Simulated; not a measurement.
# BaS: infrared lines

BaS, cubic, space group Fm3̄m (No. 225), a = 6.429 Å. The modes were computed with PBE by linear response, at the computed lattice constants. Each line is drawn with a width of 10 cm⁻¹, chosen for the plot; the lines are those of transverse modes, and the longitudinal ones of polar modes lie higher.

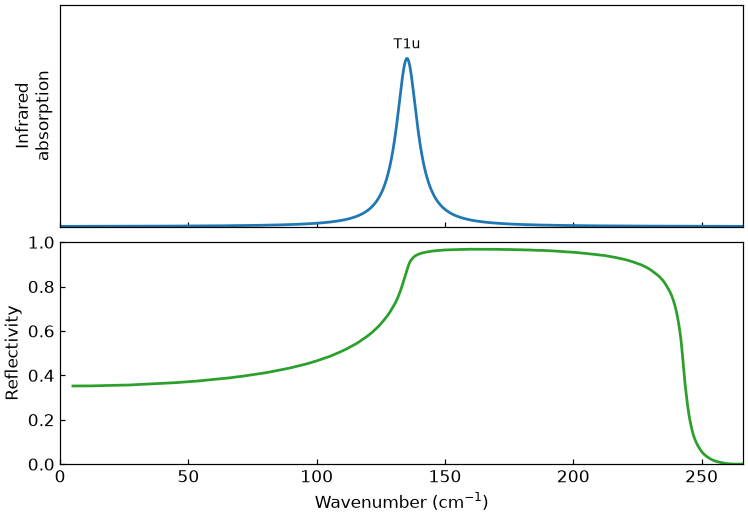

With two atoms in the primitive cell there are 3 optical modes. The two transverse ones lie at 135.2 cm⁻¹; the longitudinal one is lifted by its electric field. The vibrations raise the dielectric constant from 4.74 (electrons alone) to 15.30. By the Lyddane–Sachs–Teller relation the longitudinal partner of the single infrared mode then lies at 243 cm⁻¹. More than 80 % of the light is reflected from about 135 to 235 cm⁻¹: the reststrahlen band. The reflectivity treats each mode as an oscillator whose damping is assumed to be 2 % of its frequency.

Measured cost: 13 s on 4 threads of Arm Neoverse V1, shared host (DFPT phonons, PBE, BaS, 2 atoms, k-mesh 8×8×8, cutoff 420 eV).
